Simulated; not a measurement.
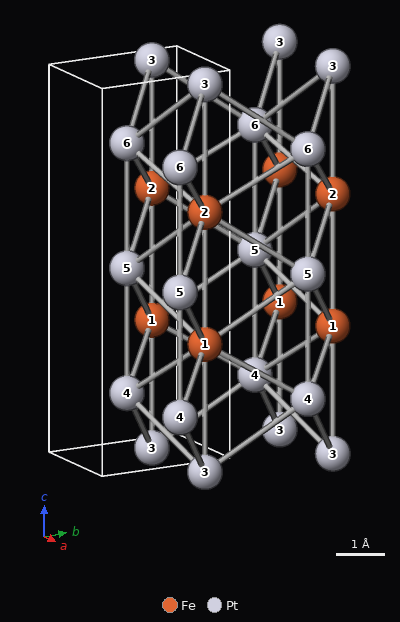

*The starting structure (ball-and-stick view of the cell of the calculation, repeated 2 × 2 × 1, seen slightly off an axis; atoms are numbered from 1 in the order of the input).*

**Geometry relaxation, with input and output: FePt₂ (part 1 of 2)**

FePt₂ (P-6m2, 6 atoms in the cell), computed with DFT PBE, scalar-relativistic, plane waves, PAW, spin-polarised.

The structure was made by a generator, so it may or may not be a known phase. Figures and captions count atoms from 1; the log counts them from 0 in places.

Input
```yaml
crystal:
  lattice:
    - [3.8773877522, 0.0, 0.0]
    - [-1.9386938761, 3.3579162937, 0.0]
    - [0.0, 0.0, 8.1594627421]
  atoms:
    - { symbol: Fe, position: [0.3333333333, 0.6666666667, 0.3297064639], spin: 3.57 }
    - { symbol: Fe, position: [0.3333333333, 0.6666666667, 0.6702935361], spin: 3.57 }
    - { symbol: Pt, position: [0.3333333333, 0.6666666667, 0.0], spin: 0.43 }
    - { symbol: Pt, position: [0.6666666667, 0.3333333333, 0.1776549731], spin: 0.43 }
    - { symbol: Pt, position: [0.6666666667, 0.3333333333, 0.5], spin: 0.43 }
    - { symbol: Pt, position: [0.6666666667, 0.3333333333, 0.8223450269], spin: 0.43 }
basis:
  ecutwfc: 420
kpoints:
  mp_grid: { grid: [12, 12, 6] }
hamiltonian:
  xc: pbe
scf:
  occupations: { method: gaussian, width: 0.1 }
output:
  forces: true
  stress: true
  eigenvalues: true
  populations: true
  write_density: true
  write_potential: true
  elf: true
  volumetric_format: npy
magnetization:
  spin_polarized: true
relax:
  adjacent_minimum: "off"
  f_tol: 0.01
  max_steps: 80
  cell: { stress_tol: 0.05 }
```

Run on 4 threads of Intel Xeon (Granite Rapids), 192 GiB of memory available, shared host.

Launch command:
```bash
dft run input.yaml --threads 4 --pin off --max-ram 8192MiB --backend cpu --events-out ev --progress --plain --runs-dir out
```

What the program printed
```
Engine: dft, x86_64-unknown-linux-gnu
Pseudopotentials: kind: paw
Pseudopotential: Fe, paw, valence charge 16, recommended cutoff 420 eV (normal), Fe.paw
Pseudopotential: Pt, paw, valence charge 18, recommended cutoff 420 eV (normal), Pt.paw
Functional definition: PBE
  parameter kappa = 0.804
  parameter beta = 0.06672455060314922
  exchange = pbe_x(kappa = kappa, mu = beta*pi^2/3)
  correlation = pbe_c(beta = beta)
Crystal: 6 atoms, lattice volume = 106.236 Å³
Basis set: ecut = 420 eV, 2091 PW (Γ), exchange–correlation on 54×54×120 points (8 copies of the dense FFT grid, shifted against one another)
Bands: 68, of which v1, the nominal top of the filled ones, is band 52 counted from 1 (51 counted from 0)
Symmetry: 12 space group operations
Space group: P-6m2 (ITA 187), of the structure as read, at distance tolerance 4.7e-5 Å
Magnetic group: BNS 187.209 (UNI 1439), of the structure as read, at distance tolerance 4.7e-5 Å
k-points: 76 of 864 (time reversal used)
Non-local potential: Fe, projectors of the file, l = 0: 3, l = 1: 2, l = 2: 3, l = 3: 1
Non-local potential: Pt, projectors of the file, l = 0: 3, l = 1: 2, l = 2: 2, l = 3: 1
PAW form: soft (Blöchl's): semilocal exchange-correlation on the pseudo side does not see the compensation charge
PAW one-centre angular grid: Fe, 590 points (default); XC on 64 Gauss nodes
PAW one-centre angular grid: Pt, 590 points (default); XC on 64 Gauss nodes
Initial density: superposition of atomic densities (chi_scale 0.1, normalization cell)
Starting moments: Σ|m| = 8.86 μB on 6 of 6 sites
Initial wavefunctions: pseudopotential atomic-orbital guess
Functional: x = pbe(κ = 0.804, μ = 0.2195149727645171), c = pbe(β = 0.06672455060314922)
SCF iter   1: F=—  HF=-59051.975070 eV  |F-HF|=—  |Δ(HF+E_count)|=         —  Δρ=3.93e-2 (↑2.99e-2 ↓3.93e-2)  dr2=5.49e0  dr2_m=1.49e-1  M=8.211 μB ∫|m|=8.288 μB  β_m=0.30  ethr=3.10e-3  ⟨swp⟩=5.8  Hψ=34880  notcnv=0  defer=153
Mixer restart at iter 1: flushing history
preconditioner: auto → Kerker (q_TF=auto, 2.719 Å⁻¹)  [metal: Δε(μ)=0.003 eV  Ē_g=8.328 eV  σ=0.100 eV  W_gap=0.02  n_scr=36 (ndim 8)  ℏωp=27.0 eV  f_vac=0.015  D(μ)=5.11/eV (n_scr^D=36)]
spin=Collinear: Kerker preconditioning applied to the charge; magnetization (m = ρ↑ − ρ↓) channel mixes plain (no charge-response kernel on spin).
SCF iter   2: F=—  HF=-59051.767230 eV  |F-HF|=—  |Δ(HF+E_count)|=   2.08e-1  Δρ=2.75e-2 (↑2.12e-2 ↓2.75e-2)  dr2=3.12e0  dr2_m=6.95e-2  M=8.135 μB ∫|m|=8.254 μB  β_m=0.63  ethr=3.10e-3  ⟨swp⟩=2.0  Hψ=13311  notcnv=0  defer=1024
SCF iter   3: F=—  HF=-59051.950179 eV  |F-HF|=—  |Δ(HF+E_count)|=   1.83e-1  Δρ=8.72e-3 (↑8.72e-3 ↓5.63e-3)  dr2=1.71e-1  dr2_m=1.17e-2  M=8.001 μB ∫|m|=8.248 μB  β_m=0.67  ethr=3.00e-3  ⟨swp⟩=2.1  Hψ=15917  notcnv=0  defer=1045
SCF iter   4: F=—  HF=-59051.928513 eV  |F-HF|=—  |Δ(HF+E_count)|=         —  Δρ=5.96e-3 (↑3.58e-3 ↓5.96e-3)  dr2=1.56e-1  dr2_m=4.16e-3  M=8.015 μB ∫|m|=8.277 μB  β_m=0.67  ethr=1.65e-4  ⟨swp⟩=2.0  Hψ=19465  notcnv=0  defer=1064
Mixer restart at iter 4: flushing history
SCF iter   5: F=—  HF=-59051.913324 eV  |F-HF|=—  |Δ(HF+E_count)|=   1.52e-2  Δρ=4.61e-3 (↑4.12e-3 ↓4.61e-3)  dr2=4.44e-2  dr2_m=8.29e-4  M=8.084 μB ∫|m|=8.354 μB  β_m=0.55  ethr=1.50e-4  ⟨swp⟩=2.0  Hψ=17785  notcnv=0  defer=1060
SCF iter   6: F=—  HF=-59051.913113 eV  |F-HF|=—  |Δ(HF+E_count)|=   2.11e-4  Δρ=1.28e-3 (↑1.24e-3 ↓1.28e-3)  dr2=8.91e-3  dr2_m=5.72e-4  M=8.077 μB ∫|m|=8.350 μB  β_m=0.73  ethr=4.27e-5  ⟨swp⟩=2.0  Hψ=18501  notcnv=0  defer=1064
SCF iter   7: F=—  HF=-59051.915489 eV  |F-HF|=—  |Δ(HF+E_count)|=   2.38e-3  Δρ=1.76e-3 (↑4.58e-4 ↓1.76e-3)  dr2=4.44e-3  dr2_m=6.69e-4  M=8.116 μB ∫|m|=8.395 μB  β_m=0.87  ethr=8.57e-6  ⟨swp⟩=2.2  Hψ=15178  notcnv=0  defer=1060
SCF iter   8: F=—  HF=-59051.916056 eV  |F-HF|=—  |Δ(HF+E_count)|=   5.66e-4  Δρ=1.50e-4 (↑1.50e-4 ↓1.37e-4)  dr2=1.62e-4  dr2_m=3.13e-6  M=8.116 μB ∫|m|=8.395 μB  β_m=0.93  ethr=4.27e-6  ⟨swp⟩=2.1  Hψ=13956  notcnv=0  defer=1060
SCF iter   9: F=—  HF=-59051.916045 eV  |F-HF|=—  |Δ(HF+E_count)|=   1.11e-5  Δρ=1.01e-4 (↑7.87e-5 ↓1.01e-4)  dr2=6.60e-5  dr2_m=3.51e-7  M=8.116 μB ∫|m|=8.396 μB  β_m=0.97  ethr=1.56e-7  ⟨swp⟩=2.4  Hψ=15475  notcnv=0  defer=1060
SCF iter  10: F=—  HF=-59051.916043 eV  |F-HF|=—  |Δ(HF+E_count)|=   1.68e-6  Δρ=3.91e-5 (↑2.35e-5 ↓3.91e-5)  dr2=5.21e-6  dr2_m=1.90e-7  M=8.118 μB ∫|m|=8.398 μB  β_m=0.98  ethr=6.35e-8  ⟨swp⟩=2.0  Hψ=12341  notcnv=0  defer=1060
SCF iter  11: F=—  HF=-59051.916044 eV  |F-HF|=—  |Δ(HF+E_count)|=   8.96e-7  Δρ=8.94e-6 (↑8.47e-6 ↓8.94e-6)  dr2=3.43e-7  dr2_m=1.56e-8  M=8.118 μB ∫|m|=8.398 μB  β_m=0.99  ethr=5.01e-9  ⟨swp⟩=2.0  Hψ=14493  notcnv=0  defer=1060
SCF iter  12: F=—  HF=-59051.916044 eV  |F-HF|=—  |Δ(HF+E_count)|=   2.49e-7  Δρ=3.22e-6 (↑1.90e-6 ↓3.22e-6)  dr2=2.60e-8  dr2_m=9.57e-10  M=8.118 μB ∫|m|=8.398 μB  β_m=1.00  ethr=3.30e-10  ⟨swp⟩=2.0  Hψ=15789  notcnv=0  defer=1060
SCF iter  13: F=-59051.916044 eV  HF=-59051.916044 eV  |F-HF|=2.27e-8  |Δ(HF+E_count)|=   1.36e-8  Δρ=3.30e-6 (↑1.07e-6 ↓3.30e-6)  dr2=2.70e-8  dr2_m=1.72e-9  M=8.118 μB ∫|m|=8.398 μB  ethr=2.50e-11  ⟨swp⟩=11.6  Hψ=66577  notcnv=0
SCF 1 converged in 13 iterations: F = -59051.916044 eV  dr2 = 2.70e-8
  greatest PAW one-centre occupation: 1.003 electrons in one spin orbital (limit 2), on the Fe atom at site 1 (counted from 0), in its partial waves of l = 1
relax step   1: F+E_penalty+E_count = -59051.91604405 eV  Δ(F+E_penalty+E_count) = +0.000e0 eV  max|allowed force component| = 1.093e-1 eV/Å  Δτ_max = 0.0000 Å  P = +0.120 GPa  Ω = 106.236 Å³  (13 SCF iters, dr2 threshold 1.00e-7 eV, accepted)
Crystal: 6 atoms, lattice volume = 106.393 Å³
Basis set: ecut = 420 eV, 2103 PW (Γ), exchange–correlation on 54×54×120 points (8 copies of the dense FFT grid, shifted against one another)
Initial density: handed on by an earlier stage of this run
Starting moments: Σ|m| = 8.86 μB on 6 of 6 sites; this step starts from the density that it was given
Initial wavefunctions: those handed on with the density
iter 1 solved again at ethr=6.45e-7 eV; its pass at ethr=3.10e-3 eV (dr2=6.70e-4 eV) is discarded
SCF iter   1: F=—  HF=-59051.918321 eV  |F-HF|=—  |Δ(HF+E_count)|=         —  Δρ=7.34e-4 (↑5.40e-4 ↓7.34e-4)  dr2=5.17e-4  dr2_m=1.66e-4  M=8.145 μB ∫|m|=8.423 μB  β_m=0.65  ethr=6.45e-7  ⟨swp⟩=3.0  Hψ=47190  notcnv=0
preconditioner: auto → Kerker (q_TF=auto, 1.911 Å⁻¹)  [metal: Δε(μ)=0.004 eV  Ē_g=8.326 eV  σ=0.100 eV  W_gap=0.02  n_scr=10 (ndim 8)  ℏωp=26.9 eV  f_vac=0.027  D(μ)=4.64/eV (n_scr^D=36)]
spin=Collinear: Kerker preconditioning applied to the charge; magnetization (m = ρ↑ − ρ↓) channel mixes plain (no charge-response kernel on spin).
SCF iter   2: F=—  HF=-59051.918327 eV  |F-HF|=—  |Δ(HF+E_count)|=   6.10e-6  Δρ=3.22e-4 (↑2.17e-4 ↓3.22e-4)  dr2=6.22e-5  dr2_m=3.86e-5  M=8.148 μB ∫|m|=8.426 μB  β_m=0.65  ethr=4.97e-7  ⟨swp⟩=2.4  Hψ=15277  notcnv=0
SCF iter   3: F=—  HF=-59051.918348 eV  |F-HF|=—  |Δ(HF+E_count)|=   2.11e-5  Δρ=7.04e-5 (↑4.07e-5 ↓7.04e-5)  dr2=2.67e-6  dr2_m=2.06e-6  M=8.151 μB ∫|m|=8.429 μB  β_m=0.78  ethr=5.98e-8  ⟨swp⟩=2.0  Hψ=14905  notcnv=0
SCF iter   4: F=—  HF=-59051.918350 eV  |F-HF|=—  |Δ(HF+E_count)|=   2.35e-6  Δρ=1.87e-5 (↑7.67e-6 ↓1.87e-5)  dr2=3.12e-7  dr2_m=1.04e-7  M=8.152 μB ∫|m|=8.430 μB  β_m=0.89  ethr=2.57e-9  ⟨swp⟩=2.0  Hψ=17546  notcnv=0
SCF iter   5: F=-59051.918351 eV  HF=-59051.918351 eV  |F-HF|=1.53e-7  |Δ(HF+E_count)|=   2.32e-7  Δρ=7.57e-6 (↑6.60e-6 ↓7.57e-6)  dr2=1.51e-7  dr2_m=4.70e-9  M=8.152 μB ∫|m|=8.430 μB  ethr=3.00e-10  ⟨swp⟩=6.2  Hψ=64492  notcnv=0
the search or the solves at the SCF's close seem to have found levels that the self-consistency loop had missed (the run counts 1). By its estimate they hold under 1e-12 electrons; where the run keeps them, the occupations were computed again with them
SCF 2 converged in 5 iterations: F = -59051.918351 eV  dr2 = 1.51e-7
relax step   2: F+E_penalty+E_count = -59051.91835057 eV  Δ(F+E_penalty+E_count) = -2.307e-3 eV  max|allowed force component| = 3.431e-2 eV/Å  Δτ_max = 0.0124 Å  P = -0.287 GPa  Ω = 106.393 Å³  energy of the carried Pulay correction = -6.491e-5 eV  (5 SCF iters, dr2 threshold 6.00e-7 eV, accepted)
Crystal: 6 atoms, lattice volume = 105.994 Å³
iter 1 solved again at ethr=3.00e-7 eV; its pass at ethr=3.10e-3 eV (dr2=3.12e-4 eV) is discarded
SCF iter   1: F=—  HF=-59051.918871 eV  |F-HF|=—  |Δ(HF+E_count)|=         —  Δρ=4.87e-4 (↑2.44e-4 ↓4.87e-4)  dr2=2.48e-4  dr2_m=7.16e-5  M=8.164 μB ∫|m|=8.438 μB  β_m=0.65  ethr=3.00e-7  ⟨swp⟩=3.0  Hψ=46438  notcnv=0
preconditioner: auto → Kerker (q_TF=auto, 1.912 Å⁻¹)  [metal: Δε(μ)=0.003 eV  Ē_g=8.349 eV  σ=0.100 eV  W_gap=0.02  n_scr=10 (ndim 8)  ℏωp=27.0 eV  f_vac=0.025  D(μ)=4.66/eV (n_scr^D=36)]
spin=Collinear: Kerker preconditioning applied to the charge; magnetization (m = ρ↑ − ρ↓) channel mixes plain (no charge-response kernel on spin).
SCF iter   2: F=—  HF=-59051.918853 eV  |F-HF|=—  |Δ(HF+E_count)|=   1.75e-5  Δρ=2.14e-4 (↑1.51e-4 ↓2.14e-4)  dr2=5.26e-5  dr2_m=1.72e-5  M=8.166 μB ∫|m|=8.440 μB  β_m=0.58  ethr=2.38e-7  ⟨swp⟩=2.0  Hψ=14672  notcnv=0
SCF iter   3: F=—  HF=-59051.918889 eV  |F-HF|=—  |Δ(HF+E_count)|=   3.55e-5  Δρ=1.19e-4 (↑8.48e-5 ↓1.19e-4)  dr2=9.01e-6  dr2_m=6.36e-6  M=8.167 μB ∫|m|=8.441 μB  β_m=0.69  ethr=5.06e-8  ⟨swp⟩=2.0  Hψ=16479  notcnv=0
SCF iter   4: F=—  HF=-59051.918907 eV  |F-HF|=—  |Δ(HF+E_count)|=   1.86e-5  Δρ=5.20e-5 (↑3.15e-5 ↓5.20e-5)  dr2=4.14e-6  dr2_m=7.15e-7  M=8.168 μB ∫|m|=8.443 μB  β_m=0.79  ethr=8.66e-9  ⟨swp⟩=2.0  Hψ=16645  notcnv=0
SCF iter   5: F=—  HF=-59051.918913 eV  |F-HF|=—  |Δ(HF+E_count)|=   5.80e-6  Δρ=1.81e-5 (↑1.81e-5 ↓1.09e-5)  dr2=7.09e-7  dr2_m=1.05e-7  M=8.168 μB ∫|m|=8.443 μB  β_m=0.90  ethr=3.98e-9  ⟨swp⟩=2.0  Hψ=16554  notcnv=0
SCF iter   6: F=—  HF=-59051.918914 eV  |F-HF|=—  |Δ(HF+E_count)|=   7.38e-7  Δρ=4.45e-6 (↑4.45e-6 ↓3.66e-6)  dr2=1.45e-7  dr2_m=1.41e-9  M=8.168 μB ∫|m|=8.443 μB  β_m=0.95  ethr=6.82e-10  ⟨swp⟩=2.0  Hψ=14606  notcnv=0
SCF iter   7: F=—  HF=-59051.918914 eV  |F-HF|=—  |Δ(HF+E_count)|=   4.09e-8  Δρ=1.31e-5 (↑3.54e-6 ↓1.31e-5)  dr2=4.83e-7  dr2_m=2.89e-8  M=8.168 μB ∫|m|=8.443 μB  β_m=0.96  ethr=1.39e-10  ⟨swp⟩=2.0  Hψ=13762  notcnv=0
SCF iter   8: F=—  HF=-59051.918914 eV  |F-HF|=—  |Δ(HF+E_count)|=   3.32e-9  Δρ=1.19e-5 (↑3.73e-6 ↓1.19e-5)  dr2=4.63e-7  dr2_m=2.65e-8  M=8.168 μB ∫|m|=8.443 μB  β_m=0.98  ethr=1.39e-10  ⟨swp⟩=1.0  Hψ=10336  notcnv=0
SCF iter   9: F=-59051.918914 eV  HF=-59051.918914 eV  |F-HF|=1.11e-7  |Δ(HF+E_count)|=   1.45e-8  Δρ=6.19e-6 (↑1.76e-6 ↓6.19e-6)  dr2=1.17e-7  dr2_m=7.84e-9  M=8.168 μB ∫|m|=8.443 μB  ethr=1.39e-10  ⟨swp⟩=5.3  Hψ=48407  notcnv=0
SCF 3 converged in 9 iterations: F = -59051.918914 eV  dr2 = 1.17e-7
  greatest PAW one-centre occupation: 1.003 electrons in one spin orbital (limit 2), on the Fe atom at site 0 (counted from 0), in its partial waves of l = 1
relax step   3: F+E_penalty+E_count = -59051.91891377 eV  Δ(F+E_penalty+E_count) = -5.632e-4 eV  max|allowed force component| = 2.153e-2 eV/Å  Δτ_max = 0.0041 Å  P = +0.244 GPa  Ω = 105.994 Å³  energy of the carried Pulay correction = +9.990e-5 eV  (9 SCF iters, dr2 threshold 3.77e-7 eV, accepted)
Crystal: 6 atoms, lattice volume = 106.161 Å³
iter 1 solved again at ethr=3.98e-8 eV; its pass at ethr=3.10e-3 eV (dr2=4.14e-5 eV) is discarded
SCF iter   1: F=—  HF=-59051.918993 eV  |F-HF|=—  |Δ(HF+E_count)|=         —  Δρ=1.47e-4 (↑1.47e-4 ↓1.09e-4)  dr2=5.35e-5  dr2_m=5.15e-6  M=8.170 μB ∫|m|=8.447 μB  β_m=0.65  ethr=3.98e-8  ⟨swp⟩=2.1  Hψ=39940  notcnv=0
preconditioner: auto → Kerker (q_TF=auto, 1.911 Å⁻¹)  [metal: Δε(μ)=0.001 eV  Ē_g=8.340 eV  σ=0.100 eV  W_gap=0.00  n_scr=10 (ndim 8)  ℏωp=27.0 eV  f_vac=0.026  D(μ)=4.65/eV (n_scr^D=36)]
spin=Collinear: Kerker preconditioning applied to the charge; magnetization (m = ρ↑ − ρ↓) channel mixes plain (no charge-response kernel on spin).
SCF iter   2: F=—  HF=-59051.918983 eV  |F-HF|=—  |Δ(HF+E_count)|=   9.39e-6  Δρ=7.85e-5 (↑4.01e-5 ↓7.85e-5)  dr2=1.79e-5  dr2_m=7.20e-7  M=8.170 μB ∫|m|=8.446 μB  β_m=0.50  ethr=3.98e-8  ⟨swp⟩=2.0  Hψ=14945  notcnv=0
SCF iter   3: F=—  HF=-59051.918990 eV  |F-HF|=—  |Δ(HF+E_count)|=   6.72e-6  Δρ=4.15e-5 (↑3.91e-5 ↓4.15e-5)  dr2=4.33e-6  dr2_m=1.07e-6  M=8.170 μB ∫|m|=8.446 μB  β_m=0.62  ethr=1.72e-8  ⟨swp⟩=2.0  Hψ=16016  notcnv=0
SCF iter   4: F=—  HF=-59051.918995 eV  |F-HF|=—  |Δ(HF+E_count)|=   5.09e-6  Δρ=2.97e-5 (↑1.18e-5 ↓2.97e-5)  dr2=1.60e-6  dr2_m=2.64e-7  M=8.170 μB ∫|m|=8.446 μB  β_m=0.78  ethr=4.16e-9  ⟨swp⟩=1.7  Hψ=12390  notcnv=0
SCF iter   5: F=—  HF=-59051.918997 eV  |F-HF|=—  |Δ(HF+E_count)|=   1.68e-6  Δρ=1.02e-5 (↑1.02e-5 ↓6.01e-6)  dr2=1.84e-7  dr2_m=3.02e-8  M=8.171 μB ∫|m|=8.447 μB  β_m=0.89  ethr=1.54e-9  ⟨swp⟩=2.0  Hψ=16468  notcnv=0
SCF iter   6: F=—  HF=-59051.918997 eV  |F-HF|=—  |Δ(HF+E_count)|=   5.67e-8  Δρ=3.51e-6 (↑3.51e-6 ↓2.23e-6)  dr2=4.64e-8  dr2_m=6.10e-10  M=8.171 μB ∫|m|=8.447 μB  β_m=0.94  ethr=1.77e-10  ⟨swp⟩=2.0  Hψ=14509  notcnv=0
SCF iter   7: F=-59051.918997 eV  HF=-59051.918997 eV  |F-HF|=1.41e-8  |Δ(HF+E_count)|=   4.92e-9  Δρ=3.02e-6 (↑1.24e-6 ↓3.02e-6)  dr2=1.75e-8  dr2_m=1.27e-9  M=8.171 μB ∫|m|=8.447 μB  ethr=4.46e-11  ⟨swp⟩=5.0  Hψ=55017  notcnv=0
SCF 4 converged in 7 iterations: F = -59051.918997 eV  dr2 = 1.75e-8
relax step   4: F+E_penalty+E_count = -59051.91899668 eV  Δ(F+E_penalty+E_count) = -8.291e-5 eV  max|allowed force component| = 1.911e-3 eV/Å  Δτ_max = 0.0013 Å  P = -0.001 GPa  Ω = 106.161 Å³  energy of the carried Pulay correction = +3.072e-5 eV  (7 SCF iters, dr2 threshold 2.30e-7 eV, accepted)
Initial wavefunctions: pseudopotential atomic-orbital guess (no wavefunctions were taken with the density)
iter 1 solved again at ethr=7.58e-8 eV; its pass at ethr=3.10e-3 eV (dr2=7.88e-5 eV) is discarded
SCF iter   1: F=—  HF=-59051.918538 eV  |F-HF|=—  |Δ(HF+E_count)|=         —  Δρ=1.50e-4 (↑1.50e-4 ↓8.45e-5)  dr2=1.23e-6  dr2_m=1.05e-6  M=8.171 μB ∫|m|=8.447 μB  β_m=0.65  ethr=7.58e-8  ⟨swp⟩=4.1  Hψ=65503  notcnv=0  defer=1
preconditioner: auto → Kerker (q_TF=auto, 1.911 Å⁻¹)  [metal: Δε(μ)=0.000 eV  Ē_g=8.339 eV  σ=0.100 eV  W_gap=0.00  n_scr=10 (ndim 8)  ℏωp=27.0 eV  f_vac=0.026  D(μ)=4.66/eV (n_scr^D=36)]
spin=Collinear: Kerker preconditioning applied to the charge; magnetization (m = ρ↑ − ρ↓) channel mixes plain (no charge-response kernel on spin).
SCF iter   2: F=—  HF=-59051.918935 eV  |F-HF|=—  |Δ(HF+E_count)|=   3.96e-4  Δρ=5.31e-5 (↑5.31e-5 ↓3.02e-5)  dr2=1.61e-7  dr2_m=1.29e-7  M=8.171 μB ∫|m|=8.447 μB  β_m=0.65  ethr=1.18e-9  ⟨swp⟩=2.0  Hψ=13587  notcnv=0
SCF iter   3: F=—  HF=-59051.918989 eV  |F-HF|=—  |Δ(HF+E_count)|=   5.42e-5  Δρ=1.72e-6 (↑1.72e-6 ↓1.01e-6)  dr2=3.72e-9  dr2_m=2.37e-10  M=8.171 μB ∫|m|=8.447 μB  β_m=0.59  ethr=1.55e-10  ⟨swp⟩=2.1  Hψ=13490  notcnv=0
SCF iter   4: F=—  HF=-59051.918989 eV  |F-HF|=—  |Δ(HF+E_count)|=   3.17e-9  Δρ=5.28e-7 (↑5.28e-7 ↓4.65e-7)  dr2=6.35e-10  dr2_m=1.05e-10  M=8.171 μB ∫|m|=8.447 μB  β_m=0.67  ethr=3.58e-12  ⟨swp⟩=2.1  Hψ=17622  notcnv=0
SCF iter   5: F=—  HF=-59051.918989 eV  |F-HF|=—  |Δ(HF+E_count)|=   1.73e-9  Δρ=3.64e-7 (↑2.90e-7 ↓3.64e-7)  dr2=3.23e-10  dr2_m=7.35e-11  M=8.171 μB ∫|m|=8.447 μB  β_m=0.83  ethr=1.00e-12  ⟨swp⟩=2.0  Hψ=14300  notcnv=0
SCF iter   6: F=—  HF=-59051.918989 eV  |F-HF|=—  |Δ(HF+E_count)|=  4.51e-10  Δρ=1.41e-7 (↑1.41e-7 ↓1.30e-7)  dr2=2.91e-11  dr2_m=1.23e-11  M=8.171 μB ∫|m|=8.447 μB  β_m=0.86  ethr=1.00e-12  ⟨swp⟩=2.0  Hψ=14489  notcnv=0
SCF iter   7: F=—  HF=-59051.918989 eV  |F-HF|=—  |Δ(HF+E_count)|=  2.91e-11  Δρ=5.45e-8 (↑5.45e-8 ↓4.50e-8)  dr2=3.05e-12  dr2_m=1.60e-12  M=8.171 μB ∫|m|=8.447 μB  β_m=0.93  ethr=1.00e-12  ⟨swp⟩=1.0  Hψ=10336  notcnv=0
SCF iter   8: F=-59051.918989 eV  HF=-59051.918989 eV  |F-HF|=4.37e-11  |Δ(HF+E_count)|=  2.91e-11  Δρ=1.68e-7 (↑2.11e-8 ↓1.68e-7)  dr2=4.50e-11  dr2_m=6.10e-12  M=8.171 μB ∫|m|=8.447 μB  ethr=1.00e-12  ⟨swp⟩=4.2  Hψ=37568  notcnv=0
SCF 5 converged in 8 iterations: F = -59051.918989 eV  dr2 = 4.50e-11
relax step   5: F+E_penalty+E_count = -59051.91898888 eV  Δ(F+E_penalty+E_count) = +7.800e-6 eV  max|allowed force component| = 1.945e-3 eV/Å  Δτ_max = 0.0000 Å  P = -0.001 GPa  Ω = 106.161 Å³  stress off target by 1.22e-2 GPa  SCF on the basis re-selected at this cell (its energy is not comparable with the rows above)  (8 SCF iters)
```

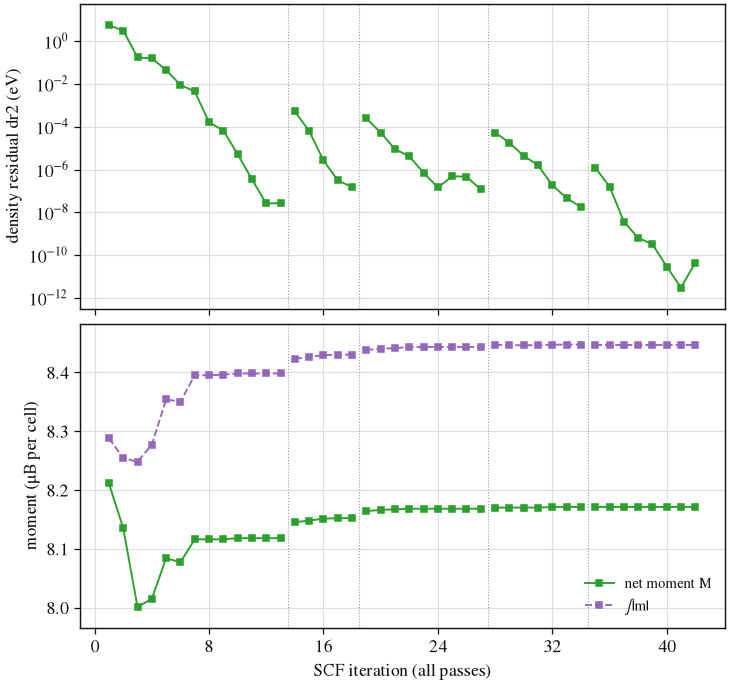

*Convergence of the self-consistent field: density residual dr2 and magnetic moment against the SCF iteration. The dotted lines part the SCF passes of the relaxation: geometry steps, rejected trials and re-solves on a re-selected basis.*

The 5 passes take 5 to 13 iterations each, 42 in all. The net moment starts and ends at 8.2 μB per cell.

Cost: the PBE cell relaxation behind this (6 atoms in its input) took 1.8 min of wall time on 4 threads of Intel Xeon 6975P-C (Granite Rapids). The machine was shared with other jobs. The program was a development build.
